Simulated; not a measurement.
# Single-point calculation of SiCl₃F

- system: SiCl₃F
- method: RKS B2PLYP (frozen core)/def2-TZVPP

The geometry comes from this level: PBE0-D4/def2-TZVP.

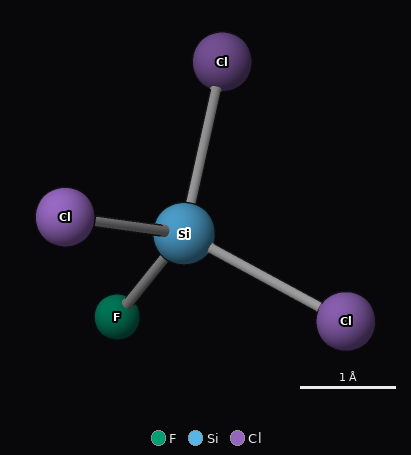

Fig. 1: The input geometry (ball-and-stick view, seen at a tilt).

### The input
```yaml
crystal:
  periodic: [false, false, false]
  atoms:
    - {symbol: F, position_ang: [0.914390, -1.089367, 0.399104]}
    - {symbol: Si, position_ang: [1.883518, 0.039933, -0.116572]}
    - {symbol: Cl, position_ang: [1.283477, 0.599525, -1.956262]}
    - {symbol: Cl, position_ang: [1.785376, 1.592946, 1.162553]}
    - {symbol: Cl, position_ang: [3.752842, -0.707958, -0.179158]}
basis:
  gaussian: {orbitals: def2-TZVPP}
hamiltonian: {xc: {name: B2PLYP}}
```

Run on 4 CPU threads, shared host.

Launched with:
```bash
dft run in.yaml --threads 4 --pin off --events-out ev --progress --plain --max-ram 41984MiB --backend cpu
```

### What the program printed
```
Functional definition: B2PLYP
  name "B2PLYP"
  cite "Grimme, J. Chem. Phys. 124, 034108 (2006) doi:10.1063/1.2148954"
  cite "Becke, Phys. Rev. A 38, 3098 (1988) doi:10.1103/PhysRevA.38.3098"
  cite "Lee, Yang & Parr, Phys. Rev. B 37, 785 (1988) doi:10.1103/PhysRevB.37.785"
  parameter a = 0.53
  parameter c = 0.27
  exchange = (1 - a)*b88_x + a*exact_x
  correlation = (1 - c)*lyp_c + c*(mp2_os + mp2_ss)
1213 factors; integrals over basis functions are off by at most 7.2e-4 eV
mean field evaluation 1: about -48145.9071 eV, gradient 3.3e1 eV
mean field evaluation 2: about -48146.2426 eV, gradient 3.4e1 eV
mean field evaluation 4: about -48148.0013 eV, gradient 2.4e0 eV
mean field evaluation 8: about -48148.0238 eV, gradient 2.7e-1 eV
mean field evaluation 16: about -48148.0239 eV, gradient 2.5e-5 eV
mean field -48148.02392748 eV, -1769.4072434322 hartree, gradient 4.6e-6 eV, S^2 0.000000; 0 other end points of the search recorded, 0 dependent functions left out
21 core orbitals not correlated: weight in the atoms' cores, before any rotation towards them, 1.000 or more for the frozen orbitals, at most 0.000 for the correlated occupied ones
reference -48148.02409188 eV, -1769.4072494736 hartree; 16, 16 occupied and 162, 162 virtual orbitals, 1213 factors
second order -30.30513081 eV of doubles, -0.00000000 eV of singles
Total energy: -48156.20647720 eV, -1769.7079465878 hartree
```

### Summary

- outcome: converged
- total energy: −48156.2065 eV
- mean-field energy: −48148.0241 eV
- SCF solution under orbital rotations: stable
- wall time: 5.5 s (CPU time 9.7 s)
- peak memory: 0.75 GiB

Hardware: 4 threads of AMD EPYC 7R13. The machine was shared, and the program was a development build.
